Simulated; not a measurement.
**Heat carried by phonons in MgO (Periclase, Fm-3m)**

Wanted: κ(T), lifetimes and mean free paths for MgO (Periclase).

What experiment has found for this phase:
- thermal conductivity 60 W/m/K near room temperature (given in “Combining the AFLOW GIBBS and Elastic Libraries to efficiently and robustly screen thermo-mechanical properties of solids”, 2017, arXiv:1611.05714)
- thermal conductivity 60 W/m/K near room temperature (given in “Predicting the lattice thermal conductivity of solids by solving the Boltzmann transport equation: AFLOW - AAPL an automated, accurate and efficient framework”, 2017, arXiv:1611.05481)

Main program and level: unnamed code; DFT LDA, scalar-relativistic, plane waves, PAW; PAW set soft_1.

The database entry behind the starting cell differs from later determinations by our own check (about 0.1 % long), so it need not match the best structure at ambient conditions.

**1. Starting point**

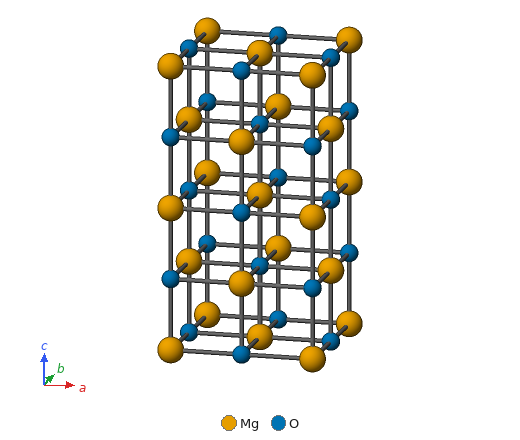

Start, viewed slightly off an axis; magnesium orange, oxygen blue. 1×1×2 cells are drawn. This picture shows the conventional cell, with its axes. Some periodic images of atoms are drawn too.

As a file:

```cif
data_structure
_symmetry_space_group_name_H-M 'P 1'
_symmetry_Int_Tables_number 1
_cell_length_a 2.9819
_cell_length_b 2.9819
_cell_length_c 2.9819
_cell_angle_alpha 60.000
_cell_angle_beta 60.000
_cell_angle_gamma 60.000
_cell_volume 18.75
loop_
_atom_site_label
_atom_site_type_symbol
_atom_site_fract_x
_atom_site_fract_y
_atom_site_fract_z
_atom_site_occupancy
Mg1 Mg 0.00000 0.00000 0.00000 1
O2 O 0.50000 0.50000 0.50000 1
```

**2. Probe on a coarse mesh**

A cheap single point shows whether the cell is a metal or an insulator and how far it is from rest; that sets the k-mesh and the occupations of what follows.

input.yaml

```yaml
crystal:
  lattice:
    - [0.0, 2.1085, 2.1085]
    - [2.1085, 0.0, 2.1085]
    - [2.1085, 2.1085, 0.0]
  atoms:
    - { symbol: Mg, position: [0.0, 0.0, 0.0] }
    - { symbol: O, position: [0.5, 0.5, 0.5] }
kpoints:
  mp_grid: { grid: [8, 8, 8] }
hamiltonian:
  xc: lda
  pseudopotentials: { kind: paw, paw: { folder: soft_1 }, xc_functional: pbe }
scf:
  occupations: { method: gaussian, width: 0.1 }
  lower_state_search: "off"
output:
  forces: true
  stress: true
  eigenvalues: true
```

Started as:

```bash
> dft run input.yaml --threads 18 --pin off --max-ram 92160MiB --backend cuda --events-out ev --progress --plain --runs-dir out --max-vram 78GiB
```

Numbers of over 12 decimals in the logs are rounded to 6 here.

Log:

```text
Engine: dft, aarch64-unknown-linux-gnu
Pseudopotentials: kind: paw
Pseudopotential: Mg, paw, valence charge 10, recommended cutoff 420 eV (normal), soft_1/Mg.paw
Pseudopotential: O, paw, valence charge 6, recommended cutoff 420 eV (normal), soft_1/O.paw
Functional definition: SPW92
  exchange = slater_x
  correlation = pw_c
device memory: the entry about to start is reckoned to put 0.6 GiB on a device that reports 151.8 GiB free (of which the cap on the GPU budget leaves the run 78.0 GiB)
GPU FFT provider: cuFFT
GPU libraries: cuBLAS 13.8.1, cuFFT 12.4.0, cuSOLVER 12.3.2
GPU matrix products: emulated (plane waves: as basis.precision tells), large ones in fixed point in workspaces of 1.00 GiB
Crystal: 2 atoms, lattice volume = 18.748 Å³
Basis set: ecut = 420 eV, 339 PW (Γ)
Bands: 12, of which v1, the nominal top of the filled ones, is band 8 counted from 1 (7 counted from 0)
Symmetry: 48 space group operations
Space group: Fm-3m (ITA 225), of the structure as read, at distance tolerance 2.7e-5 Å
k-points: 29 of 512
Non-local potential: Mg, projectors of the file, l = 0: 3, l = 1: 2, l = 2: 1
Non-local potential: O, projectors of the file, l = 0: 2, l = 1: 2, l = 2: 1
PAW form: soft (Blöchl's): semilocal exchange-correlation on the pseudo side does not see the compensation charge
PAW frozen core: Mg, regenerated for the run's functional, and the local potential with it (the file was generated under x = pbe(κ = 0.804, μ = 0.219515), c = pbe(β = 0.066725))
PAW frozen core: O, regenerated for the run's functional, and the local potential with it (the file was generated under x = pbe(κ = 0.804, μ = 0.219515), c = pbe(β = 0.066725))
PAW one-centre angular grid: Mg, 110 points (default); XC on 64 Gauss nodes
PAW one-centre angular grid: O, 110 points (default); XC on 64 Gauss nodes
Initial density: superposition of atomic densities (chi_scale 0.1, normalization cell, long waves kept (reshape's long-wave potential 0.00 eV rms))
Initial wavefunctions: pseudopotential atomic-orbital guess
GPU buffer pool allocated for 8000 grid points (all kernels)
GPU transforms: local potential and band sums: pruned to the plane-wave sphere, on 20×20×20
Functional: x = slater, c = lda
SCF iter   1: F=—  HF=-2460.096443 eV  |F-HF|=—  |Δ(HF+E_count)|=         —  Δρ=6.84e-2  dr2=4.51e-1  ethr=3.10e-3  ⟨swp⟩=5.9  Hψ=2109  notcnv=0
preconditioner: auto → none  [insulator: Δε(μ)=4.373 eV  Ē_g=18.048 eV  σ=0.100 eV  W_gap=1.00  n_scr=8 (ndim 8)  ℏωp=24.3 eV  f_vac=0.000  D(μ)=0.00/eV (n_scr^D=0)  ε∞_Penn≈2.8]
SCF iter   2: F=—  HF=-2460.027252 eV  |F-HF|=—  |Δ(HF+E_count)|=   6.92e-2  Δρ=2.58e-2  dr2=7.31e-2  ethr=2.82e-3  ⟨swp⟩=2.1  Hψ=708  notcnv=0
SCF iter   3: F=—  HF=-2460.045610 eV  |F-HF|=—  |Δ(HF+E_count)|=   1.84e-2  Δρ=4.20e-3  dr2=2.12e-3  ethr=4.57e-4  ⟨swp⟩=2.7  Hψ=619  notcnv=0
SCF iter   4: F=—  HF=-2460.046999 eV  |F-HF|=—  |Δ(HF+E_count)|=   1.39e-3  Δρ=2.75e-4  dr2=1.11e-5  ethr=1.33e-5  ⟨swp⟩=2.7  Hψ=473  notcnv=0
SCF iter   5: F=—  HF=-2460.046981 eV  |F-HF|=—  |Δ(HF+E_count)|=   1.78e-5  Δρ=1.27e-4  dr2=1.37e-6  ethr=6.96e-8  ⟨swp⟩=2.0  Hψ=580  notcnv=0
SCF iter   6: F=-2460.046980 eV  HF=-2460.046980 eV  |F-HF|=1.65e-8  |Δ(HF+E_count)|=   7.85e-7  Δρ=1.07e-5  dr2=5.23e-9  ethr=6.25e-10  ⟨swp⟩=4.0  Hψ=2126  notcnv=0
SCF 1 converged in 6 iterations: F = -2460.046980 eV  dr2 = 5.23e-9
  greatest PAW one-centre occupation: 1.000 electrons in one spin orbital (limit 2), on the Mg atom at site 0 (counted from 0), in its partial waves of l = 1
SCF converged after 6 iterations
Free energy (F): -2460.046980 eV
Harris-Foulkes:  -2460.046980 eV  (|F-HF|=1.65e-8)
Internal energy: -2460.046980 eV  (E = F + TS)
E sigma→0 (E₀):  -2460.046980 eV
Fermi energy:    9.953707 eV
--- Per-component energies (eV) ---
  E_band       = -297.532710
  E_kinetic    = 242.261789
  E_local      = -1693.884782  (includes V_loc(G=0)·N_el)
  E_nonlocal   = 249.355669
  E_hartree    = 560.137182
  E_xc         = -99.085742
  E_vxc        = -127.829104  (∫ρ·V_xc dr)
  E_paw        = -431.222396  (= ΣΔE_a)
  E_vpaw       = -87.713034  (= ΣTr[D̂ρ^β])
  E_aug_tail   = 0.000775  (compensation charges beyond the density's cutoff)
  E_ewald      = -1287.856876
  E_core_change = 0.247401  (= ΣΔE_core)
  E_smearing   = -0.000000  (= −TS)
  E_closure    = -0.000000  (closes the sum)
  Σ components = -2460.046980   (vs F -2460.046980, Δ=0.00e0)
--- Forces (eV/Å), atoms counted from 1 ---
  atom   1  Mg     0.00000000     0.00000000    -0.00000000
  atom   2  O     -0.00000000    -0.00000000     0.00000000
  max |Σ_I F_I| component: 3.03e-24 eV/Å
--- Stress (GPa, compression-positive) ---
       -6.402020       0.000000      -0.000000
        0.000000      -6.402020       0.000000
       -0.000000      -0.000000      -6.402020
  P = ⅓ Tr σ = -6.4020 GPa (-64.020 kbar)
--- Band table (eV; the first three rows and the last of 29) ---
  k-point 0: bands = [... 4 lower, -9.3413, 7.6386, 7.6386, 7.6386, 12.2664, 23.1602, 23.1602, 23.1602]
  k-point 1: bands = [... 4 lower, -9.1666, 6.6767, 7.5350, 7.5350, 13.1720, 21.5082, 23.5109, 23.5109]
  k-point 2: bands = [... 4 lower, -8.7126, 4.9585, 7.2971, 7.2971, 14.5907, 19.9772, 23.9820, 23.9820]
  k-point 28: bands = [... 4 lower, -7.6673, 4.6660, 4.6660, 5.8443, 19.0725, 19.0725, 19.4721, 22.8527]
```

The job ended after 0.85 s (1 × NVIDIA GB200 with 18 threads of Arm Neoverse V2, shared host; peak memory 0.97 GiB).

Reading the cycles: dr2 is the Hartree energy of the density residual (eV), the measure of convergence; HF is the Harris–Foulkes estimate of the energy, which meets the free energy F at convergence.

This step gave:

- pressure: -6.402 GPa
- gap on the k-mesh: 4.628 eV
- volume per atom: 9.374 Å³/atom

The start is under -6.4 GPa at this level and looks like an insulator or semiconductor on this mesh.

**3. Finding the static equilibrium**

The vibrations must be taken about the equilibrium of this functional, not about the starting cell, so the structure is relaxed.

input.yaml, the sections that differ from step 2:

```yaml
kpoints:
  mp_grid: { grid: [10, 10, 10] }
scf:
  occupations: { method: gaussian, width: 0.02 }
  lower_state_search: "off"
relax:
  adjacent_minimum: "off"
  f_tol: 0.005
  max_steps: 80
  cell: { stress_tol: 0.05 }
# crystal, hamiltonian, output: as in step 2
```

Log:

```text
[...]
Crystal: 2 atoms, lattice volume = 18.748 Å³
Basis set: ecut = 420 eV, 339 PW (Γ)
Bands: 12, of which v1, the nominal top of the filled ones, is band 8 counted from 1 (7 counted from 0)
Symmetry: 48 space group operations
[...]
k-points: 47 of 1000
[...]
SCF iter   1: F=—  HF=-2460.095850 eV  |F-HF|=—  |Δ(HF+E_count)|=         —  Δρ=6.83e-2  dr2=4.50e-1  ethr=3.10e-3  ⟨swp⟩=6.1  Hψ=3467  notcnv=0
[...]
SCF iter   2: F=—  HF=-2460.027289 eV  |F-HF|=—  |Δ(HF+E_count)|=   6.86e-2  Δρ=2.59e-2  dr2=7.31e-2  ethr=2.81e-3  ⟨swp⟩=2.1  Hψ=1151  notcnv=0
[...]
SCF iter   6: F=-2460.047072 eV  HF=-2460.047072 eV  |F-HF|=1.39e-8  |Δ(HF+E_count)|=   6.56e-7  Δρ=1.04e-5  dr2=5.90e-9  ethr=6.25e-10  ⟨swp⟩=3.0  Hψ=2308  notcnv=0
SCF 1 converged in 6 iterations: F = -2460.047072 eV  dr2 = 5.90e-9
[...]
relax step   1: F+E_penalty+E_count = -2460.04707235 eV  Δ(F+E_penalty+E_count) = +0.000e0 eV  max|allowed force component| = 1.982e-25 eV/Å  Δτ_max = 0.0000 Å  P = -6.397 GPa  Ω = 18.748 Å³  (6 SCF iters, dr2 threshold 1.00e-7 eV, accepted)
[...]
Crystal: 2 atoms, lattice volume = 18.430 Å³
[...]
iter 1 solved again at ethr=3.14e-6 eV; its pass at ethr=3.10e-3 eV (dr2=5.02e-4 eV) is discarded
[...]
SCF iter   2: F=—  HF=-2460.058230 eV  |F-HF|=—  |Δ(HF+E_count)|=   1.17e-4  Δρ=6.11e-4  dr2=4.96e-5  ethr=3.07e-6  ⟨swp⟩=2.4  Hψ=734  notcnv=0
[...]
SCF iter   6: F=-2460.058215 eV  HF=-2460.058215 eV  |F-HF|=2.68e-11  |Δ(HF+E_count)|=  6.59e-11  Δρ=4.80e-7  dr2=1.36e-11  ethr=3.16e-12  ⟨swp⟩=1.2  Hψ=1745  notcnv=0
SCF 2 converged in 6 iterations: F = -2460.058215 eV  dr2 = 1.36e-11
relax step   2: F+E_penalty+E_count = -2460.05821539 eV  Δ(F+E_penalty+E_count) = -1.114e-2 eV  max|allowed force component| = 8.347e-27 eV/Å  Δτ_max = 0.0000 Å  P = -3.723 GPa  Ω = 18.430 Å³  energy of the carried Pulay correction = +1.066e-3 eV  (6 SCF iters, dr2 threshold 2.00e-7 eV, accepted)
[...]
Crystal: 2 atoms, lattice volume = 18.005 Å³
[...]
SCF 3 converged in 6 iterations: F = -2460.064415 eV  dr2 = 6.75e-12
relax step   3: F+E_penalty+E_count = -2460.06441517 eV  Δ(F+E_penalty+E_count) = -6.200e-3 eV  max|allowed force component| = 4.793e-26 eV/Å  Δτ_max = 0.0000 Å  P = +0.220 GPa  Ω = 18.005 Å³  energy of the carried Pulay correction = +2.521e-3 eV  (6 SCF iters, dr2 threshold 2.00e-7 eV, accepted)
[...]
relax step   4: F+E_penalty+E_count = -2460.06435029 eV  Δ(F+E_penalty+E_count) = +6.488e-5 eV  max|allowed force component| = 3.770e-27 eV/Å  Δτ_max = 0.0000 Å  P = -0.007 GPa  Ω = 18.028 Å³  energy of the carried Pulay correction = +2.440e-3 eV  (6 SCF iters, dr2 threshold 1.21e-7 eV, accepted)
[...]
relax step   5: F+E_penalty+E_count = -2460.06240339 eV  Δ(F+E_penalty+E_count) = +1.947e-3 eV  max|allowed force component| = 6.968e-29 eV/Å  Δτ_max = 0.0000 Å  P = -0.213 GPa  Ω = 18.028 Å³  stress off target by 2.13e-1 GPa  SCF on the basis re-selected at this cell (its energy is not comparable with the rows above)  (6 SCF iters)
[...]
relax step   6: F+E_penalty+E_count = -2460.06249132 eV  Δ(F+E_penalty+E_count) = -8.792e-5 eV  max|allowed force component| = 1.346e-27 eV/Å  Δτ_max = 0.0000 Å  P = -0.001 GPa  Ω = 18.006 Å³  energy of the carried Pulay correction = +7.328e-5 eV  (6 SCF iters, dr2 threshold 1.14e-7 eV, accepted)
[...]
SCF iter   1: F=—  HF=-2460.062265 eV  |F-HF|=—  |Δ(HF+E_count)|=         —  Δρ=2.98e-5  dr2=2.26e-8  ethr=1.28e-7  ⟨swp⟩=3.0  Hψ=5091  notcnv=0
[...]
SCF iter   2: F=—  HF=-2460.062277 eV  |F-HF|=—  |Δ(HF+E_count)|=   1.21e-5  Δρ=1.35e-5  dr2=3.90e-9  ethr=1.41e-10  ⟨swp⟩=2.6  Hψ=968  notcnv=0
[...]
SCF iter   8: F=-2460.062277 eV  HF=-2460.062277 eV  |F-HF|=0.00e0  |Δ(HF+E_count)|=  9.09e-13  Δρ=3.46e-11  dr2=1.11e-19  ethr=1.00e-12  ⟨swp⟩=1.7  Hψ=1399  notcnv=0
SCF 7 converged in 8 iterations: F = -2460.062277 eV  dr2 = 1.11e-19
relax step   7: F+E_penalty+E_count = -2460.06227658 eV  Δ(F+E_penalty+E_count) = +2.147e-4 eV  max|allowed force component| = 1.788e-29 eV/Å  Δτ_max = 0.0000 Å  P = -0.007 GPa  Ω = 18.006 Å³  stress off target by 7.20e-3 GPa  SCF on the basis re-selected at this cell (its energy is not comparable with the rows above)  (8 SCF iters)
basis re-selected at this cell: Δ(F+E_penalty+E_count) = +2.147e-4 eV, ΔP = -0.006 GPa vs the last step (what re-selecting the basis moved, of the pressure what is left beyond the Pulay correction that the steps carried, after the strain that the cell walked since its last selection, with what the two solves' SCF thresholds leave and, on support functions, any second-order correction that the steps lacked; it is no m [...]
SCF converged after 8 iterations
Free energy (F): -2460.062277 eV
[...]
Internal energy: -2460.062277 eV  (E = F + TS)
E sigma→0 (E₀):  -2460.062277 eV
Fermi energy:    10.659776 eV
[...]
--- Stress (GPa, compression-positive) ---
       -0.007199      -0.000000      -0.000000
       -0.000000      -0.007199      -0.000000
       -0.000000      -0.000000      -0.007199
  P = ⅓ Tr σ = -0.0072 GPa (-0.072 kbar)
--- Band table (eV; the first three rows and the last of 47) ---
  k-point 0: bands = [... 4 lower, -9.0479, 8.1453, 8.1453, 8.1453, 13.1742, 23.8869, 23.8869, 23.8869]
  k-point 1: bands = [... 4 lower, -8.9265, 7.4816, 8.0728, 8.0728, 13.7921, 22.6480, 24.1372, 24.1372]
  k-point 2: bands = [... 4 lower, -8.5919, 6.1105, 7.8887, 7.8887, 14.9617, 21.1649, 24.6572, 24.6572]
  k-point 46: bands = [... 4 lower, -7.2504, 4.6484, 5.4873, 6.3182, 19.1502, 20.1435, 20.4370, 24.3011]
--- Relaxed structure (5 steps of the walk, 5 accepted, 2 SCFs on fresh bases) ---
  F+E_penalty+E_count = -2460.06227658 eV   max|allowed force component| = 1.788e-29 eV/Å   (the final SCF, on the basis selected at the relaxed cell)
  cell:  # Å, volume = 18.0062 Å³
    - [0, 2.080323, 2.080323]
    - [2.080323, 0, 2.080323]
    - [2.080323, 2.080323, 0]
  atoms:
    - { symbol: Mg, position: [0, 0, 0] }
    - { symbol: O, position: [0.5, 0.5, 0.5] }
```

It took 5.4 s on 1 × NVIDIA GB200 with 18 threads; peak memory 0.95 GiB; 12 s of CPU time.

Step by step:

```tsv
step	energy less that of the first step (eV)	largest force component (eV/Å)	pressure (GPa)	volume (Å³)
1	0.0000	0.0000	-6.40	18.75
2	-0.0111	0.0000	-3.72	18.43
3	-0.0173	0.0000	0.22	18.00
4	-0.0173	0.0000	-0.01	18.03
5	-0.0153	0.0000	-0.21	18.03
6	-0.0154	0.0000	0.00	18.01
7*	-0.0152	0.0000	-0.01	18.01
```

Relaxation steps marked * repeat the geometry before them on a plane-wave basis chosen anew for their cell, so energy and pressure can jump there. The log counts 2 steps on a newly chosen plane-wave basis, not all of them marked here; energy and pressure can jump at such steps.

The run keeps the 48 symmetry operations that it works with, so distortions that break them were not tested.

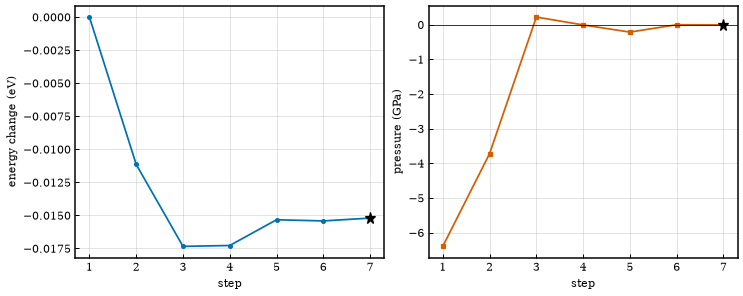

Energy and pressure along the relaxation. Stars mark steps on a basis chosen anew.

```tsv
conventional cell, symmetrised	before	after	change
a (Å)	4.217	4.161	-1.3 %
b (Å)	4.217	4.161	-1.3 %
c (Å)	4.217	4.161	-1.3 %
volume (Å³/atom)	9.37	9.00	-4.0 %
```

The relaxed structure:

```
Mg O
1.0
     0.00000    2.08032    2.08032
     2.08032    0.00000    2.08032
     2.08032    2.08032    0.00000
Mg O
1 1
Direct
  0.00000 0.00000 0.00000
  0.50000 0.50000 0.50000
```

This step gave:

| Property | Result |
| --- | --- |
| pressure | -0.007199 GPa |
| gap on the k-mesh | 5.029 eV |
| volume per atom | 9.003 Å³/atom |

The relaxation ends with a pressure of -0.01 GPa.

**4. Relaxing to small residual forces and stress**

The relaxation is repeated with tighter thresholds on force and stress, since phonons are sensitive to what is left; a change of mesh or smearing in the input moves the cell too.

input.yaml, the sections that differ from step 3:

```yaml
crystal:
  lattice:
    - [0.0, 2.0803230081, 2.0803230081]
    - [2.0803230081, 0.0, 2.0803230081]
    - [2.0803230081, 2.0803230081, 0.0]
  atoms:
    - { symbol: Mg, position: [0.0, 0.0, 0.0] }
    - { symbol: O, position: [0.5, 0.5, 0.5] }
kpoints:
  mp_grid: { grid: [12, 12, 12] }
scf:
  occupations: { method: fixed }
  lower_state_search: "off"
relax:
  adjacent_minimum: "off"
  f_tol: 0.001
  max_steps: 60
  cell: { stress_tol: 0.01 }
# hamiltonian, output: as in step 3
```

Log:

```text
[...]
GPU FFT provider: cuFFT
GPU libraries: cuBLAS 13.8.1, cuFFT 12.4.0, cuSOLVER 12.3.2
[...]
Crystal: 2 atoms, lattice volume = 18.006 Å³
Basis set: ecut = 420 eV, 339 PW (Γ)
Bands: 12, of which v1, the nominal top of the filled ones, is band 8 counted from 1 (7 counted from 0)
Symmetry: 48 space group operations
[...]
k-points: 72 of 1728
[...]
k-point 71: bands = [... 4 lower, -7.2430, 5.0450, 5.0450, 6.2762, 19.8489, 19.8489, 20.4674, 23.8944]
--- Relaxed structure (1 steps of the walk, 1 accepted, 1 SCFs on fresh bases) ---
[...]
cell:  # Å, volume = 18.0062 Å³
    - [0.0, 2.0803230081, 2.0803230081]
    - [2.0803230081, 0.0, 2.0803230081]
    - [2.0803230081, 2.0803230081, 0.0]
  atoms:
    - { symbol: Mg, position: [0.0, 0.0, 0.0] }
    - { symbol: O, position: [0.5, 0.5, 0.5] }
[key lines of the parts left out:]
SCF converged after 5 iterations
Free energy (F): -2460.062319 eV
Fermi energy:    8.145263 eV
P = ⅓ Tr σ = -0.0095 GPa (-0.095 kbar)
```

It took 2.1 s on 1 × NVIDIA GB200 with 18 threads; peak memory 0.93 GiB.

Little changed from the start: no atom moved by 0.005 Å and no cell edge by 0.1 %.

This step gave:

```yaml
pressure: -0.009542 GPa
```

The residual pressure is -0.0095 GPa, small enough for phonons.

(Part 1 of 2 ends here.)

[Logs are printed without paths, hosts, clocks, repeated set-up lines and the standing remarks that a program may print on its own settings, such as how far it seeks lower states.]

[Hosts, paths, dates, database ids (printed as entryN), source tags and the programs' standing remarks are cut or masked in the printed files.]

[A step with changed settings may run another functional than the one named; its input shows which.]
